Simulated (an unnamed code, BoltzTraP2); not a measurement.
# LiF (Griceite): band edges, effective masses and transport

How do electrons and holes move in LiF (Griceite)? Find the band edges, their curvature and the transport coefficients against doping.

Calculated with the unnamed code; DFT LDA, scalar-relativistic, plane waves, PAW.

**1. Set-up**

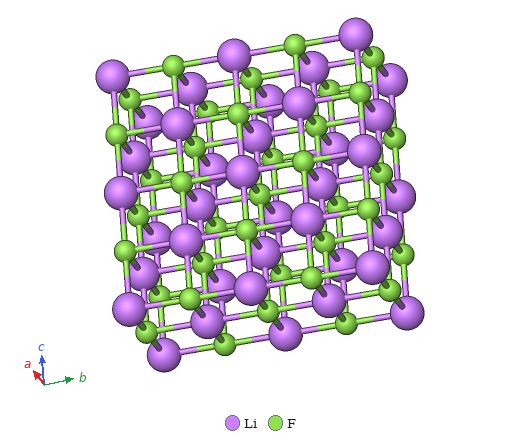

The cell as given, from a free direction (lithium purple, fluorine green). 1×2×2 cells are drawn. This picture shows the conventional cell, with its axes. Some periodic images of atoms are drawn too.

**2. A first look on a coarse mesh**

A cheap first run: it tells metal from semiconductor and sets the mesh and the occupations of what follows.

File input.yaml:

```yaml
crystal:
  lattice:
    - [0.0, 2.014, 2.014]
    - [2.014, 0.0, 2.014]
    - [2.014, 2.014, 0.0]
  atoms:
    - { symbol: Li, position: [0.0, 0.0, 0.0] }
    - { symbol: F, position: [0.5, 0.5, 0.5] }
kpoints:
  mp_grid: { grid: [8, 8, 8] }
hamiltonian:
  xc: lda
scf:
  occupations: { method: gaussian, width: 0.05 }
output:
  forces: true
  stress: true
  eigenvalues: true
```

Launch:

```console
dft run input.yaml --threads 4 --pin off --max-ram 9216MiB --backend cpu --events-out ev --progress --plain --runs-dir out
```

Numbers of over 12 decimals in the logs are rounded to 6 here.

What it wrote:

```text
Engine: dft, aarch64-unknown-linux-gnu
Pseudopotentials: kind: paw
Pseudopotential: Li, paw, valence charge 3, recommended cutoff 420 eV (normal), Li.paw
Pseudopotential: F, paw, valence charge 7, recommended cutoff 420 eV (normal), F.paw
Functional definition: SPW92
  exchange = slater_x
  correlation = pw_c
Crystal: 2 atoms, lattice volume = 16.338 Å³
Basis set: ecut = 420 eV, 331 PW (Γ)
Bands: 9, of which v1, the nominal top of the filled ones, is band 5 counted from 1 (4 counted from 0)
Symmetry: 48 space group operations
Space group: Fm-3m (ITA 225), of the structure as read, at distance tolerance 2.5e-5 Å
k-points: 29 of 512
Non-local potential: Li, projectors of the file, l = 0: 3, l = 1: 2, l = 2: 1
Non-local potential: F, projectors of the file, l = 0: 2, l = 1: 2, l = 2: 1
PAW form: soft (Blöchl's): semilocal exchange-correlation on the pseudo side does not see the compensation charge
PAW frozen core: F, regenerated for the run's functional, and the local potential with it (the file was generated under x = pbe(κ = 0.804, μ = 0.219515), c = pbe(β = 0.066725))
PAW one-centre angular grid: Li, 110 points (default); XC on 64 Gauss nodes
PAW one-centre angular grid: F, 110 points (default); XC on 64 Gauss nodes
Initial density: superposition of atomic densities (neutral atoms: chi_scale 0, normalization atom), corrected by the library's trained network
Initial wavefunctions: pseudopotential atomic-orbital guess
Functional: x = slater, c = lda
SCF iter   1: F=—  HF=-998.687054 eV  |F-HF|=—  |Δ(HF+E_count)|=         —  Δρ=2.12e-2  dr2=5.02e-2  ethr=1.77e-3  ⟨swp⟩=4.3  Hψ=1584  notcnv=0
preconditioner: auto → none  [insulator: Δε(μ)=8.616 eV  Ē_g=21.999 eV  σ=0.050 eV  W_gap=1.00  n_scr=0 (ndim 8)  ℏωp=26.0 eV  f_vac=0.000  D(μ)=0.00/eV (n_scr^D=0)  ε∞_Penn≈2.4]
SCF iter   2: F=—  HF=-998.669368 eV  |F-HF|=—  |Δ(HF+E_count)|=   1.77e-2  Δρ=9.94e-3  dr2=6.49e-3  ethr=5.02e-4  ⟨swp⟩=2.9  Hψ=725  notcnv=0
SCF iter   3: F=—  HF=-998.666538 eV  |F-HF|=—  |Δ(HF+E_count)|=   2.83e-3  Δρ=2.03e-3  dr2=3.57e-4  ethr=6.49e-5  ⟨swp⟩=2.6  Hψ=474  notcnv=0
SCF iter   4: F=—  HF=-998.666162 eV  |F-HF|=—  |Δ(HF+E_count)|=   3.76e-4  Δρ=3.35e-4  dr2=6.78e-6  ethr=3.57e-6  ⟨swp⟩=2.0  Hψ=312  notcnv=0
SCF iter   5: F=—  HF=-998.666156 eV  |F-HF|=—  |Δ(HF+E_count)|=   6.11e-6  Δρ=3.86e-5  dr2=2.04e-7  ethr=6.78e-8  ⟨swp⟩=2.0  Hψ=290  notcnv=0
SCF iter   6: F=-998.666156 eV  HF=-998.666156 eV  |F-HF|=1.00e-10  |Δ(HF+E_count)|=   8.37e-8  Δρ=1.21e-6  dr2=1.63e-10  ethr=1.00e-9  ⟨swp⟩=4.6  Hψ=1022  notcnv=0
SCF 1 converged in 6 iterations: F = -998.666156 eV  dr2 = 1.63e-10
  greatest PAW one-centre occupation: 1.000 electrons in one spin orbital (limit 2), on the Li atom at site 0 (counted from 0), in its partial waves of l = 0
SCF converged after 6 iterations
Free energy (F): -998.666156 eV
Harris-Foulkes:  -998.666156 eV  (|F-HF|=1.00e-10)
Internal energy: -998.666156 eV  (E = F + TS)
E sigma→0 (E₀):  -998.666156 eV
Fermi energy:    5.002596 eV
--- Per-component energies (eV) ---
  E_band       = -118.868547
  E_kinetic    = 228.528484
  E_local      = -639.063630  (includes V_loc(G=0)·N_el)
  E_nonlocal   = 42.865132
  E_hartree    = 221.794478
  E_xc         = -89.573001
  E_vxc        = -116.072505  (∫ρ·V_xc dr)
  E_paw        = -206.203359  (= ΣΔE_a)
  E_vpaw       = -78.717438  (= ΣTr[D̂ρ^β])
  E_aug_tail   = 0.002175  (compensation charges beyond the density's cutoff)
  E_ewald      = -557.129686
  E_core_change = 0.113252  (= ΣΔE_core)
  E_smearing   = -0.000000  (= −TS)
  E_closure    = 0.000000  (closes the sum)
  Σ components = -998.666156   (vs F -998.666156, Δ=0.00e0)
--- Forces (eV/Å), atoms counted from 1 ---
  atom   1  Li    -0.00000000     0.00000000    -0.00000000
  atom   2  F      0.00000000    -0.00000000    -0.00000000
  max |Σ_I F_I| component: 4.08e-29 eV/Å
--- Stress (GPa, compression-positive) ---
       -6.461982      -0.000000      -0.000000
        0.000000      -6.461982       0.000000
       -0.000000      -0.000000      -6.461982
  P = ⅓ Tr σ = -6.4620 GPa (-64.620 kbar)
--- Band table (eV; the first three rows and the last of 29) ---
  k-point 0: bands = ["-39.1193", "-18.9991", "0.5808", "0.5808", "0.5808", "9.4241", "24.0334", "24.0334", "24.0334"]
  k-point 1: bands = ["-39.1092", "-18.9382", "0.1365", "0.5457", "0.5457", "9.8524", "20.7341", "22.4428", "22.4428"]
  k-point 2: bands = ["-39.0848", "-18.7858", "-0.8176", "0.4628", "0.4628", "10.6335", "18.1151", "20.6683", "20.6683"]
  k-point 28: bands = ["-39.0316", "-18.3001", "-1.5658", "-1.5658", "-0.2281", "15.2329", "15.2329", "17.6006", "19.5056"]
```

Elapsed: 0.69 s, on 4 threads of Arm Neoverse V2, shared host; peak memory 0.23 GiB; 0.94 s of CPU time.

In the SCF lines HF is the Harris–Foulkes energy and dr2 the Hartree energy of the density residual, in eV; the loop may stop once dr2 is under the threshold and the program's other checks hold. Hψ counts applications of the Hamiltonian.

This step gave:

- free energy: -998.6662 eV
- pressure: -6.462 GPa
- energy per atom: -499.3331 eV
- volume per atom: 8.169 Å³
- VBM k: 0, 0, 0
- CBM k: 0, 0, 0
- gap on the ground-state mesh: 8.843 eV
- direct gap on the ground-state mesh: 8.843 eV

The cell starts stretched (-6.5 GPa), and the mesh shows a gap of 8.84 eV.

**3. The cell as tabulated**

The cell keeps its given size, so that the results do not carry the functional's error in volume. Symmetry or small forces leave the ions in place.

input.yaml, the sections that differ from step 2:

```yaml
kpoints:
  mp_grid: { grid: [10, 10, 10] }
scf:
  occupations: { method: gaussian, width: 0.02 }
output:
  forces: true
  stress: true
  eigenvalues: true
  populations: true
# crystal, hamiltonian: as in step 2
```

What it wrote:

```text
[...]
Crystal: 2 atoms, lattice volume = 16.338 Å³
Basis set: ecut = 420 eV, 331 PW (Γ)
Bands: 9, of which v1, the nominal top of the filled ones, is band 5 counted from 1 (4 counted from 0)
Symmetry: 48 space group operations
[...]
k-points: 47 of 1000
[...]
SCF iter   1: F=—  HF=-998.687102 eV  |F-HF|=—  |Δ(HF+E_count)|=         —  Δρ=2.16e-2  dr2=5.21e-2  ethr=1.77e-3  ⟨swp⟩=4.9  Hψ=2637  notcnv=0
[...]
SCF iter   6: F=-998.666306 eV  HF=-998.666306 eV  |F-HF|=1.66e-11  |Δ(HF+E_count)|=   2.54e-8  Δρ=8.02e-7  dr2=5.05e-11  ethr=4.96e-10  ⟨swp⟩=1.5  Hψ=1270  notcnv=0
SCF 1 converged in 6 iterations: F = -998.666306 eV  dr2 = 5.05e-11
[...]
SCF converged after 6 iterations
Free energy (F): -998.666306 eV
[...]
Internal energy: -998.666306 eV  (E = F + TS)
E sigma→0 (E₀):  -998.666306 eV
Fermi energy:    5.002493 eV
[...]
--- Stress (GPa, compression-positive) ---
       -6.459023       0.000000       0.000000
        0.000000      -6.459023      -0.000000
        0.000000      -0.000000      -6.459023
  P = ⅓ Tr σ = -6.4590 GPa (-64.590 kbar)
--- Band table (eV; the first three rows and the last of 47) ---
[...]
--- Löwdin populations: 2 sites ---
  site symbol       q [e]
     0     Li      2.2285
     1      F      7.7075
  spilling = 0.006402 (of n_electrons = 10.000000)
```

Elapsed: 0.29 s, on 4 threads; peak memory 0.25 GiB; 0.7 s of CPU time.

Numbers from this step:

```
free energy     : -998.6663 eV
pressure        : -6.459 GPa
energy per atom : -499.3332 eV
```

At this level the gap is 8.84 eV on the k-mesh of the self-consistent run, which can miss the band edges.

**4. Bands over the whole zone**

A mesh of 24×24×24 points at fixed density shows where the extrema lie and feeds the interpolation.

input.yaml, the sections that differ from step 3:

```yaml
kpoints:
  mp_grid: { grid: [10, 10, 10] }
  band_path:
    path:
      - [[0.0, 0.0, 0.0], [0.5, 0.0, 0.5], [0.625, 0.25, 0.625]]
      - [[0.375, 0.375, 0.75], [0.0, 0.0, 0.0], [0.5, 0.5, 0.5], [0.5, 0.25, 0.75], [0.5, 0.0, 0.5]]
    npoints: 8
scf:
  occupations: { method: gaussian, width: 0.01 }
  n_extra_bands: 8
output:
  eigenvalues: true
  boltztrap: { nscf_kmesh: [24, 24, 24] }
checkpoint:
  read: start.run
  write: ck
  compress: false
  write_wavefunctions: false
  write_every: 100000
# crystal, hamiltonian: as in step 3
```

What it wrote:

```text
[...]
Crystal: 2 atoms, lattice volume = 16.338 Å³
Basis set: ecut = 420 eV, 331 PW (Γ)
Bands: 13, of which v1, the nominal top of the filled ones, is band 5 counted from 1 (4 counted from 0)
Symmetry: 48 space group operations
[...]
k-points: 47 of 1000
[...]
Stability of the state it starts from, as read at its close in the unpolarized treatment: not read negative (Ritz values of 1 − χ₀K, real part plus size of imaginary part, from 1.1 to 2.4, by its mixing steps under the symmetry group of the SCF that read it)
[...]
iter 1 solved again at ethr=6.52e-6 eV; its pass at ethr=3.10e-3 eV (dr2=6.52e-4 eV) is discarded
SCF iter   1: F=—  HF=-998.666306 eV  |F-HF|=—  |Δ(HF+E_count)|=         —  Δρ=4.03e-6  dr2=6.44e-10  ethr=6.52e-6  ⟨swp⟩=2.5  Hψ=4435  notcnv=0
eigensolver tolerance schedule: the retry pair's looser diagonalisation over-reported the residual by 1012953.27 of it (diagonalisation noise at an unbounded share of the residual, at the tolerance the schedule requests for it); recorded, not acted on — ethr = c·dr2/N_el stays at c = 1.0e-1
[...]
SCF iter   2: F=—  HF=-998.666306 eV  |F-HF|=—  |Δ(HF+E_count)|=   4.90e-7  Δρ=4.01e-6  dr2=8.62e-10  ethr=6.44e-12  ⟨swp⟩=4.3  Hψ=2157  notcnv=0
SCF iter   3: F=-998.666306 eV  HF=-998.666306 eV  |F-HF|=1.36e-10  |Δ(HF+E_count)|=  2.89e-10  Δρ=1.86e-6  dr2=1.33e-10  ethr=6.44e-12  ⟨swp⟩=1.0  Hψ=1556  notcnv=0
SCF 1 converged in 3 iterations: F = -998.666306 eV  dr2 = 1.33e-10
[...]
NSCF: frozen V_eff on 50 k-points
[...]
SCF converged after 3 iterations
Free energy (F): -998.666306 eV
[...]
Internal energy: -998.666306 eV  (E = F + TS)
E sigma→0 (E₀):  -998.666306 eV
Fermi energy:    5.002467 eV
[...]
--- Band table (eV; the first three rows and the last of 47) ---
  k-point 0: bands = [... 1 lower, -18.9991, 0.5808, 0.5808, 0.5808, 9.4241, 24.0334, 24.0334, 24.0334, ... 4 higher]
  k-point 1: bands = [... 1 lower, -18.9596, 0.2867, 0.5576, 0.5576, 9.7103, 21.4244, 22.8203, 22.8203, ... 4 higher]
  k-point 2: bands = [... 1 lower, -18.8534, -0.4179, 0.4983, 0.4983, 10.3382, 18.9743, 21.3346, 21.3346, ... 4 higher]
  k-point 46: bands = [... 1 lower, -18.2971, -1.8759, -1.2396, -0.2488, 15.1154, 15.4256, 17.6184, 19.5756, ... 4 higher]
```

Elapsed: 0.86 s, on 4 threads; peak memory 0.27 GiB; 2.6 s of CPU time.

Electronic bands along the path, in eV, zero at the Fermi level of the run; v1 is the highest filled band, c1 the lowest empty one:

```csv
point,v3,v2,v1,c1
Γ,-4.42,-4.42,-4.42,4.42
X,-7.53,-5.45,-5.45,10.00
U,-7.00,-6.03,-5.18,9.67
jump to K,-7.00,-6.03,-5.18,9.67
Γ,-4.42,-4.42,-4.42,4.42
L,-7.00,-4.65,-4.65,5.98
W,-6.57,-6.57,-5.23,10.23
X,-7.53,-5.45,-5.45,10.00
```

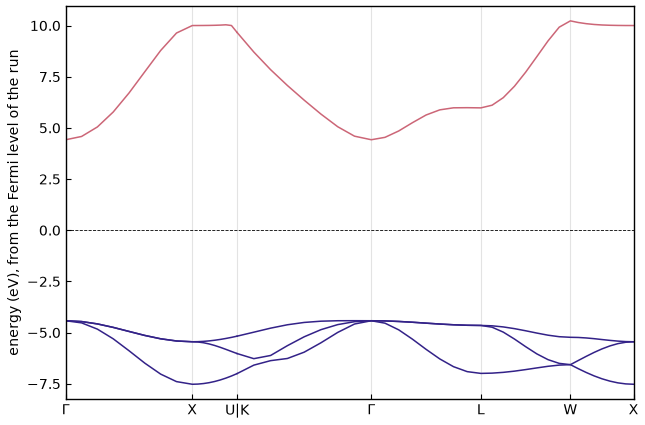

Electronic bands along the path; lines of filled and empty bands in two colours.

The path shows a nearly direct (within 0.01 eV) gap of 8.84 eV (valence top between K and Γ, conduction bottom at Γ).

**5. Search between mesh points**

An extremum need not lie on a mesh point. Small steps around each candidate give slope and curvature, and a Newton step moves towards the true extremum.

input.yaml, the sections that differ from step 4:

```yaml
kpoints:
  mp_grid: { grid: [10, 10, 10] }
output:
  eigenvalues: true
  eigenstates:
    kpoints:
      - [0.0, 0.083333333, -0.083333333]
      - [0.0, 0.101375529, -0.065291137]
      - [0.018042196, 0.083333333, -0.065291137]
      - [0.018042196, 0.101375529, -0.083333333]
      - [0.012757759, 0.096091092, -0.057817815]
      - [-0.012757759, 0.096091092, -0.083333333]
      - [0.012757759, 0.108848851, -0.070575574]
      - [-0.012757759, 0.083333333, -0.070575574]
      - [0.025515518, 0.096091092, -0.070575574]
      - [0.0, 0.070575574, -0.070575574]
      - [0.0, 0.065291137, -0.101375529]
      - [-0.018042196, 0.083333333, -0.101375529]
      - [-0.018042196, 0.065291137, -0.083333333]
      - [-0.012757759, 0.070575574, -0.108848851]
      - [0.012757759, 0.070575574, -0.083333333]
      - [-0.012757759, 0.057817815, -0.096091092]
      - [0.012757759, 0.083333333, -0.096091092]
      - [-0.025515518, 0.070575574, -0.096091092]
      - [0.0, 0.096091092, -0.096091092]
# crystal, hamiltonian, scf, checkpoint: as in step 4
```

What it wrote:

```text
[...]
Crystal: 2 atoms, lattice volume = 16.338 Å³
Basis set: ecut = 420 eV, 331 PW (Γ)
Bands: 13, of which v1, the nominal top of the filled ones, is band 5 counted from 1 (4 counted from 0)
Symmetry: 48 space group operations
[...]
k-points: 47 of 1000
[...]
SCF iter   3: F=-998.666306 eV  HF=-998.666306 eV  |F-HF|=1.36e-10  |Δ(HF+E_count)|=  2.89e-10  Δρ=1.86e-6  dr2=1.33e-10  ethr=6.44e-12  ⟨swp⟩=1.0  Hψ=1556  notcnv=0
SCF 1 converged in 3 iterations: F = -998.666306 eV  dr2 = 1.33e-10
[...]
SCF converged after 3 iterations
Free energy (F): -998.666306 eV
[...]
Internal energy: -998.666306 eV  (E = F + TS)
E sigma→0 (E₀):  -998.666306 eV
Fermi energy:    5.002467 eV
[...]
--- Band table (eV; the first three rows and the last of 47) ---
  k-point 0: bands = [... 1 lower, -18.9991, 0.5808, 0.5808, 0.5808, 9.4241, 24.0334, 24.0334, 24.0334, ... 4 higher]
  k-point 1: bands = [... 1 lower, -18.9596, 0.2867, 0.5576, 0.5576, 9.7103, 21.4244, 22.8203, 22.8203, ... 4 higher]
  k-point 2: bands = [... 1 lower, -18.8534, -0.4179, 0.4983, 0.4983, 10.3382, 18.9743, 21.3346, 21.3346, ... 4 higher]
  k-point 46: bands = [... 1 lower, -18.2971, -1.8759, -1.2396, -0.2488, 15.1154, 15.4256, 17.6184, 19.5756, ... 4 higher]
```

It took 0.39 s on 4 threads; peak memory 0.24 GiB; 0.81 s of CPU time.

**6. Search between mesh points**

input.yaml, the sections that differ from step 5:

```yaml
output:
  eigenvalues: true
  eigenstates:
    kpoints:
      - [0.0, 0.073710025, -0.073710025]
      - [0.0, 0.07972409, -0.06769596]
      - [0.006014065, 0.073710025, -0.06769596]
      - [0.006014065, 0.07972409, -0.073710025]
      - [0.004252586, 0.077962611, -0.065204852]
      - [-0.004252586, 0.077962611, -0.073710025]
      - [0.004252586, 0.082215198, -0.069457439]
      - [-0.004252586, 0.073710025, -0.069457439]
      - [0.008505173, 0.077962611, -0.069457439]
      - [0.0, 0.069457439, -0.069457439]
      - [0.0, 0.06769596, -0.07972409]
      - [-0.006014065, 0.073710025, -0.07972409]
      - [-0.006014065, 0.06769596, -0.073710025]
      - [-0.004252586, 0.069457439, -0.082215198]
      - [0.004252586, 0.069457439, -0.073710025]
      - [-0.004252586, 0.065204852, -0.077962611]
      - [0.004252586, 0.073710025, -0.077962611]
      - [-0.008505173, 0.069457439, -0.077962611]
      - [0.0, 0.077962611, -0.077962611]
# crystal, kpoints, hamiltonian, scf, checkpoint: as in step 5
```

What it wrote:

```text
[...]
Crystal: 2 atoms, lattice volume = 16.338 Å³
Basis set: ecut = 420 eV, 331 PW (Γ)
Bands: 13, of which v1, the nominal top of the filled ones, is band 5 counted from 1 (4 counted from 0)
Symmetry: 48 space group operations
[...]
k-points: 47 of 1000
[...]
--- Band table (eV; the first three rows and the last of 47) ---
  k-point 0: bands = [... 1 lower, -18.9991, 0.5808, 0.5808, 0.5808, 9.4241, 24.0334, 24.0334, 24.0334, ... 4 higher]
  k-point 1: bands = [... 1 lower, -18.9596, 0.2867, 0.5576, 0.5576, 9.7103, 21.4244, 22.8203, 22.8203, ... 4 higher]
  k-point 2: bands = [... 1 lower, -18.8534, -0.4179, 0.4983, 0.4983, 10.3382, 18.9743, 21.3346, 21.3346, ... 4 higher]
  k-point 46: bands = [... 1 lower, -18.2971, -1.8759, -1.2396, -0.2488, 15.1154, 15.4256, 17.6184, 19.5756, ... 4 higher]
[key lines of the parts left out:]
SCF converged after 3 iterations
Free energy (F): -998.666306 eV
Fermi energy:    5.002467 eV
```

Run time: 0.31 s. Hardware: 4 threads; peak memory 0.24 GiB.

**7. Curvature at the band edges**

Central differences along 13 directions give the curvature at each extremum. Two step lengths are used, which the caption names.

input.yaml, the sections that differ from step 6:

```yaml
output:
  eigenvalues: true
  eigenstates:
    kpoints:
      - [0.0, 0.0, 0.0]
      - [0.0, 0.002564304, 0.002564304]
      - [0.002564304, 0.0, 0.002564304]
      - [0.002564304, 0.002564304, 0.0]
      - [0.001813237, 0.001813237, 0.003626474]
      - [-0.001813237, 0.001813237, 0.0]
      - [0.001813237, 0.003626474, 0.001813237]
      - [-0.001813237, 0.0, 0.001813237]
      [... 98 more points cut here ...]
# crystal, kpoints, hamiltonian, scf, checkpoint: as in step 6
```

What it wrote:

```text
[...]
Crystal: 2 atoms, lattice volume = 16.338 Å³
Basis set: ecut = 420 eV, 331 PW (Γ)
Bands: 13, of which v1, the nominal top of the filled ones, is band 5 counted from 1 (4 counted from 0)
Symmetry: 48 space group operations
[...]
k-points: 47 of 1000
[...]
SCF iter   3: F=-998.666306 eV  HF=-998.666306 eV  |F-HF|=1.36e-10  |Δ(HF+E_count)|=  2.89e-10  Δρ=1.86e-6  dr2=1.33e-10  ethr=6.44e-12  ⟨swp⟩=1.0  Hψ=1556  notcnv=0
SCF 1 converged in 3 iterations: F = -998.666306 eV  dr2 = 1.33e-10
[...]
SCF converged after 3 iterations
Free energy (F): -998.666306 eV
[...]
Internal energy: -998.666306 eV  (E = F + TS)
E sigma→0 (E₀):  -998.666306 eV
Fermi energy:    5.002467 eV
[...]
--- Band table (eV; the first three rows and the last of 47) ---
  k-point 0: bands = [... 1 lower, -18.9991, 0.5808, 0.5808, 0.5808, 9.4241, 24.0334, 24.0334, 24.0334, ... 4 higher]
  k-point 1: bands = [... 1 lower, -18.9596, 0.2867, 0.5576, 0.5576, 9.7103, 21.4244, 22.8203, 22.8203, ... 4 higher]
  k-point 2: bands = [... 1 lower, -18.8534, -0.4179, 0.4983, 0.4983, 10.3382, 18.9743, 21.3346, 21.3346, ... 4 higher]
  k-point 46: bands = [... 1 lower, -18.2971, -1.8759, -1.2396, -0.2488, 15.1154, 15.4256, 17.6184, 19.5756, ... 4 higher]
```

Elapsed: 0.42 s, on 4 threads; peak memory 0.24 GiB; 1.1 s of CPU time.

Numbers from this step:

| Property | Result |
| --- | --- |
| gap | 8.841 eV |
| least direct gap at the extrema | 8.843 eV |

Principal masses from central differences at 0.008 and 0.03 1/Å; none where several bands meet, where no mass tensor could be fitted or where the gap at the point is too small for a parabola. Band extrema:

```csv
band,point,k1,k2,k3,valleys in the zone,degeneracy,E - E_VBM (eV),direct gap there (eV),m1 (m_e),m2 (m_e),m3 (m_e),DOS mass of one valley (m_e),conductivity mass (m_e),non-parabolicity (1/eV)
conduction,Γ,0,0,0,1,1,8.841,8.843,0.9,0.9,0.9,0.9,0.9,-
valence,Γ-K 0.19,0,0.0705,-0.0705,12,1,0,9.221,-,-,-,-,-,-
```

Cartesian directions of the cell. Directional masses, by row:

```csv
band,point,branch from the edge,offset from the edge (eV),m along 100 (m_e),m along 010 (m_e),m along 001 (m_e),m along 110 (m_e),m along 101 (m_e),m along 011 (m_e),m along 111 (m_e)
conduction,Γ,1,0,0.899,0.899,0.899,0.9,0.9,0.9,0.9
valence,Γ-K 0.19,1,0,3.98,2.46,2.46,3.04,3.04,1.27,1.62
valence,Γ-K 0.19,2,0.1081,-,4.05,4.05,-,-,4.86,-
```

The band alignment (eV, zero at the valence-band maximum):

```csv
,energy (eV)
conduction Γ,8.84
valence Γ-K 0.19,0.00
valence Γ-K 0.19,-0.11
```

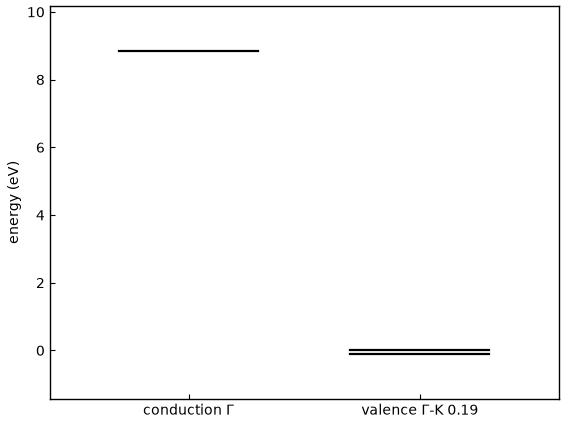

Band alignment.

The refined gap is 8.841 eV, within a few meV of the value on the ground-state mesh.

[end of part 1 of 2]

[Launcher and loader lines and one remark on files are left out of these logs.]

[Logs are printed without paths, hosts, clocks, repeated set-up lines and the standing remarks that a program may print on its own settings, such as how far it seeks lower states.]

[Hosts, paths, dates, database ids (printed as entryN), source tags and the programs' standing remarks are cut or masked in the printed files.]
